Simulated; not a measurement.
**Field-gradient calculation of C**

System: C (P6₃/mmc, 4 atoms in the cell).
Method: DFT, PBE, PAW with the program's default frozen-core files, scalar-relativistic, no spin polarisation.

The structure derives from an entry of the Crystallography Open Database. It belongs to a series of runs on one base structure; here: equal xx and yy strain of +3 %, PAW files. Figures and captions count atoms from 1; the log counts them from 0 in places.

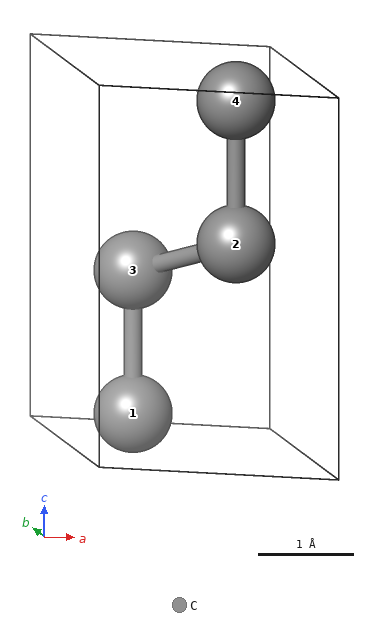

Fig. 1: The structure (ball-and-stick view of the cell of the calculation, seen slightly off an axis; atoms are numbered from 1 in the order of the input).

### Input
```yaml
crystal:
  lattice:
    - [2.5977618088, 0.0, 0.0]
    - [-1.2988809044, 2.2497277194, 0.0]
    - [0.0, 0.0, 4.1186]
  atoms:
    - { symbol: C, position: [0.3333333333, 0.6666666667, 0.0625] }
    - { symbol: C, position: [0.6666666667, 0.3333333333, 0.5625] }
    - { symbol: C, position: [0.3333333333, 0.6666666667, 0.4375] }
    - { symbol: C, position: [0.6666666667, 0.3333333333, 0.9375] }
kpoints:
  mp_grid: { grid: [16, 16, 9] }
scf:
  occupations: { method: fermi_dirac, width: 0.05 }
hamiltonian:
  xc: pbe
  pseudopotentials: { kind: paw }
output:
  forces: true
  stress: true
  eigenvalues: true
  efg: { contact_densities: true }
  write_density: true
  write_potential: true
  elf: true
  volumetric_format: npy
```

Hardware: 1 thread of Intel Xeon (Granite Rapids), 64 GiB of memory available, shared host.

Launch command:
```bash
dft run input.yaml --threads 1 --pin off --max-ram 4096MiB --backend cpu --events-out ev --progress --plain --runs-dir out
```

### Log
```
Engine: dft, x86_64-unknown-linux-gnu
Pseudopotentials: kind: paw
Pseudopotential: C, paw, valence charge 4, recommended cutoff 420 eV (normal), C.paw
Functional definition: PBE
  parameter kappa = 0.804
  parameter beta = 0.06672455060314922
  exchange = pbe_x(kappa = kappa, mu = beta*pi^2/3)
  correlation = pbe_c(beta = beta)
Crystal: 4 atoms, lattice volume = 24.070 Å³
Basis set: ecut = 420 eV, 463 PW (Γ), exchange–correlation on 36×36×60 points (8 copies of the dense FFT grid, shifted against one another)
Bands: 12, of which v1, the nominal top of the filled ones, is band 8 counted from 1 (7 counted from 0)
Symmetry: 24 space group operations
Space group: P63/mmc (ITA 194), of the structure as read, at distance tolerance 2.9e-5 Å
k-points: 150 of 2304
Non-local potential: C, projectors of the file, l = 0: 2, l = 1: 2, l = 2: 1
PAW form: soft (Blöchl's): semilocal exchange-correlation on the pseudo side does not see the compensation charge
PAW one-centre angular grid: C, 110 points (default); XC on 64 Gauss nodes
Initial density: superposition of atomic densities (neutral atoms: chi_scale 0, normalization atom), corrected by the library's trained network
Initial wavefunctions: pseudopotential atomic-orbital guess
Functional: x = pbe(κ = 0.804, μ = 0.2195149727645171), c = pbe(β = 0.06672455060314922)
SCF iter   1: F=—  HF=-1002.916663 eV  |F-HF|=—  |Δ(HF+E_count)|=         —  Δρ=2.65e-3  dr2=7.33e-4  ethr=1.77e-3  ⟨swp⟩=5.8  Hψ=10555  notcnv=0
preconditioner: auto → none  [insulator: Δε(μ)=3.645 eV  Ē_g=16.226 eV  σ=0.050 eV  W_gap=1.00  n_scr=2 (ndim 8)  ℏωp=30.3 eV  f_vac=0.000  D(μ)=0.00/eV (n_scr^D=0)  ε∞_Penn≈4.5]
SCF iter   2: F=—  HF=-1002.916589 eV  |F-HF|=—  |Δ(HF+E_count)|=   7.42e-5  Δρ=1.30e-3  dr2=1.53e-4  ethr=4.58e-6  ⟨swp⟩=1.9  Hψ=3580  notcnv=0
SCF iter   3: F=—  HF=-1002.916694 eV  |F-HF|=—  |Δ(HF+E_count)|=   1.05e-4  Δρ=1.35e-4  dr2=1.47e-6  ethr=9.54e-7  ⟨swp⟩=2.3  Hψ=3071  notcnv=0
SCF iter   4: F=—  HF=-1002.916682 eV  |F-HF|=—  |Δ(HF+E_count)|=   1.21e-5  Δρ=1.87e-5  dr2=6.72e-8  ethr=9.17e-9  ⟨swp⟩=2.1  Hψ=2926  notcnv=0
iter 5 did not close the SCF: its close was put off for the readings that it lacked (scf_convergence_deferred on its scf_iter line)
SCF iter   5: F=-1002.916682 eV  HF=-1002.916682 eV  |F-HF|=4.69e-10  |Δ(HF+E_count)|=   5.16e-9  Δρ=2.55e-6  dr2=1.04e-9  ethr=4.20e-10  ⟨swp⟩=2.7  Hψ=3033  notcnv=0
SCF iter   6: F=-1002.916682 eV  HF=-1002.916682 eV  |F-HF|=4.77e-12  |Δ(HF+E_count)|=  6.45e-10  Δρ=4.37e-7  dr2=2.33e-11  ethr=6.52e-12  ⟨swp⟩=4.4  Hψ=9027  notcnv=0
SCF 1 converged in 6 iterations: F = -1002.916682 eV  dr2 = 2.33e-11
  greatest PAW one-centre occupation: 0.636 electrons in one spin orbital (limit 2), on the C atom at site 3 (counted from 0), in its partial waves of l = 0
```

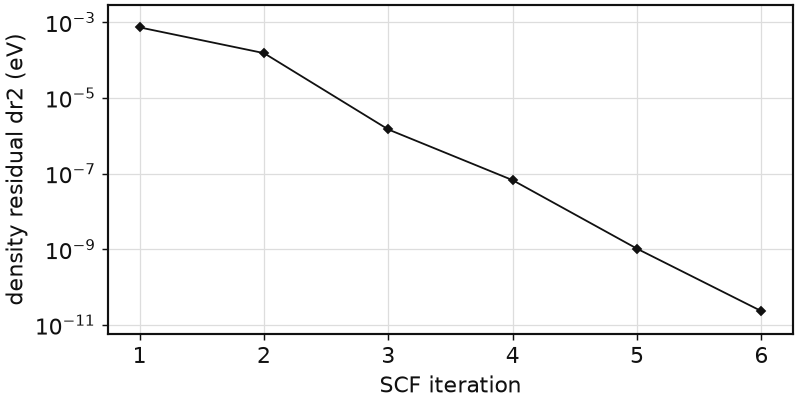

Fig. 2: Convergence of the self-consistent field: density residual dr2 against the SCF iteration. The residual falls at every step.

```
SCF converged after 6 iterations
Free energy (F): -1002.916682 eV
Harris-Foulkes:  -1002.916682 eV  (|F-HF|=4.77e-12)
Internal energy: -1002.916682 eV  (E = F + TS)
E sigma→0 (E₀):  -1002.916682 eV
Fermi energy:    14.375309 eV
--- Per-component energies (eV) ---
  E_band       = 58.575440
  E_kinetic    = 361.517292
  E_local      = -256.423463  (includes V_loc(G=0)·N_el)
  E_nonlocal   = 105.453830
  E_hartree    = 56.570338
  E_xc         = -192.877968
  E_vxc        = -239.303040  (∫ρ·V_xc dr)
  E_paw        = -396.206214  (= ΣΔE_a)
  E_vpaw       = -25.809933  (= ΣTr[D̂ρ^β])
  E_aug_tail   = 0.000035  (compensation charges beyond the density's cutoff)
  E_ewald      = -680.950532
  E_smearing   = -0.000000  (= −TS)
  E_closure    = 0.000000  (closes the sum)
  Σ components = -1002.916682   (vs F -1002.916682, Δ=0.00e0)
--- Forces (eV/Å), atoms counted from 1 ---
  atom   1  C      0.00000000    -0.00000000     0.00342828
  atom   2  C     -0.00000000     0.00000000     0.00342828
  atom   3  C      0.00000000    -0.00000000    -0.00342828
  atom   4  C     -0.00000000     0.00000000    -0.00342828
  max |Σ_I F_I| component: 1.85e-17 eV/Å
--- Stress (GPa, compression-positive) ---
      -37.850680       0.000000      -0.000000
       -0.000000     -37.850680       0.000000
       -0.000000       0.000000      18.146150
  P = ⅓ Tr σ = -19.1851 GPa (-191.851 kbar)
--- PAW observables at the nuclei: V_zz in 10²¹ V/m², potentials from the cell's mean, atoms counted from 1 ---
  atom   1  C  V_zz =    -0.360381   η = 0.0000   by run symmetry: allowed
            electrostatic potential = -417.947766 V   contact ρ = 866.435669 e/Å³
  atom   2  C  V_zz =    -0.360381   η = 0.0000   by run symmetry: allowed
            electrostatic potential = -417.947766 V   contact ρ = 866.435669 e/Å³
  atom   3  C  V_zz =    -0.360381   η = 0.0000   by run symmetry: allowed
            electrostatic potential = -417.947766 V   contact ρ = 866.435669 e/Å³
  atom   4  C  V_zz =    -0.360381   η = 0.0000   by run symmetry: allowed
            electrostatic potential = -417.947766 V   contact ρ = 866.435669 e/Å³
--- Band table (eV; the first three rows and the last of 150) ---
  k-point 0: bands = ["-8.4553", "-2.5132", "-0.5437", "9.1804", "9.1804", "12.0628", "12.5973", "12.5973", "16.8831", "16.8831", "18.7746", "18.9407"]
  k-point 1: bands = ["-8.3694", "-3.2365", "0.3179", "9.2501", "9.2501", "11.6435", "12.4178", "12.4178", "17.0685", "17.0685", "18.7918", "18.9920"]
  k-point 2: bands = ["-8.1118", "-4.3600", "1.8518", "9.4587", "9.4587", "10.5264", "11.9651", "11.9651", "17.5501", "17.5501", "18.8405", "19.0804"]
  k-point 149: bands = ["-1.3636", "-0.9889", "0.4885", "0.8542", "3.4697", "4.1630", "8.5568", "8.7345", "20.3906", "20.4772", "21.2020", "22.9936"]
```

### File rho_z.tsv
```
# z_ang	rho[e/angstrom^3]
# format = dft-planar-average/11
# lattice	2.597761809	0.000000000	0.000000000
# lattice	-1.298880904	2.249727719	0.000000000
# lattice	0.000000000	0.000000000	4.118600000
# sites	4
# site	6	0.000000000	1.499818480	0.257412500
# site	6	1.298880904	0.749909240	2.316712500
# site	6	0.000000000	1.499818480	1.801887500
# site	6	1.298880904	0.749909240	3.861187500
0.000000	1.029725e0
0.137287	9.830940e-1
0.274573	8.662323e-1
0.411860	7.272174e-1
0.549147	6.002065e-1
0.686433	4.958189e-1
0.823720	4.194056e-1
0.961007	3.785895e-1
1.098293	3.785895e-1
1.235580	4.194056e-1
1.372867	4.958189e-1
1.510153	6.002065e-1
1.647440	7.272174e-1
1.784727	8.662323e-1
1.922013	9.830940e-1
2.059300	1.029725e0
2.196587	9.830940e-1
2.333873	8.662323e-1
2.471160	7.272174e-1
2.608447	6.002065e-1
2.745733	4.958189e-1
2.883020	4.194056e-1
3.020307	3.785895e-1
3.157593	3.785895e-1
3.294880	4.194056e-1
3.432167	4.958189e-1
3.569453	6.002065e-1
3.706740	7.272174e-1
3.844027	8.662323e-1
3.981313	9.830940e-1
```

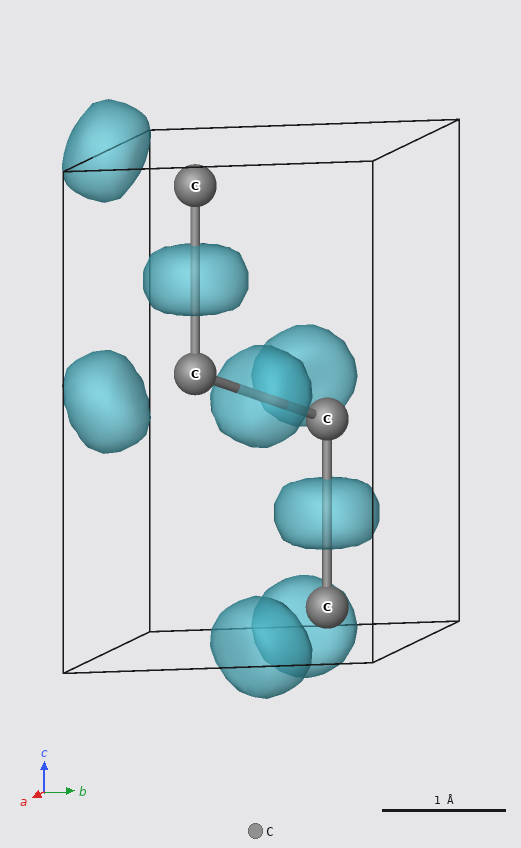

Fig. 3: Isosurface of the ELF at 0.8 (cyan), seen slightly off an axis. Only the valence region is drawn (cores and ρ < 0.01 e/Å³ removed). Sticks mark near contacts. The outline is the cell set on symmetry axes. Profiles from the grid: C–C (1.54 Å): the ELF peaks at about 0.95 between the atoms, as expected for localised, shared-pair bonding. C–C (1.59 Å): the ELF peaks at about 0.95 between the atoms, which marks a shared electron pair. In a PAW calculation such maps are meaningful between the atoms, not at the nuclei.

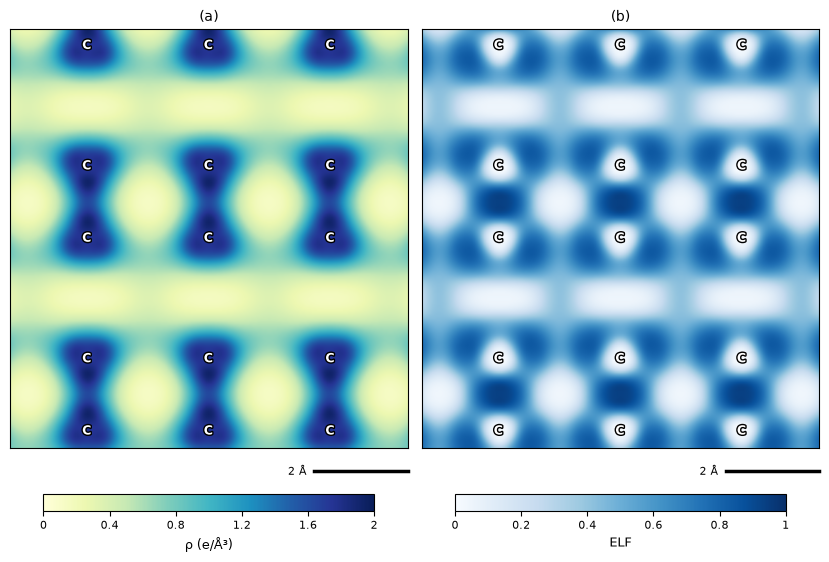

Fig. 4: (a) valence electron density; (b) ELF on the (100) plane of the conventional cell. Atoms in the plane: C. C–C (1.54 Å): the density is about 1.6 e/Å³ at the midpoint; the ELF peaks at about 0.95 between the atoms, as expected for localised, shared-pair bonding. Away from the nuclei the density in this plane falls to 0.13 e/Å³ at its lowest.

### Key numbers

```tsv
quantity	value
outcome	converged
space group (tolerance 0.01 Å)	P6₃/mmc (194)
electrons treated	16
free energy	−1002.9167 eV
Fermi energy	14.375 eV
gap on the k-point mesh	3.63 eV
pressure	−19.19 GPa
field gradient V_zz (10²¹ V/m²)	C −0.36, C −0.36, C −0.36, C −0.36
largest force (length of the vector)	0.003 eV/Å
wall time	2 s
peak memory	0.38 GiB
```
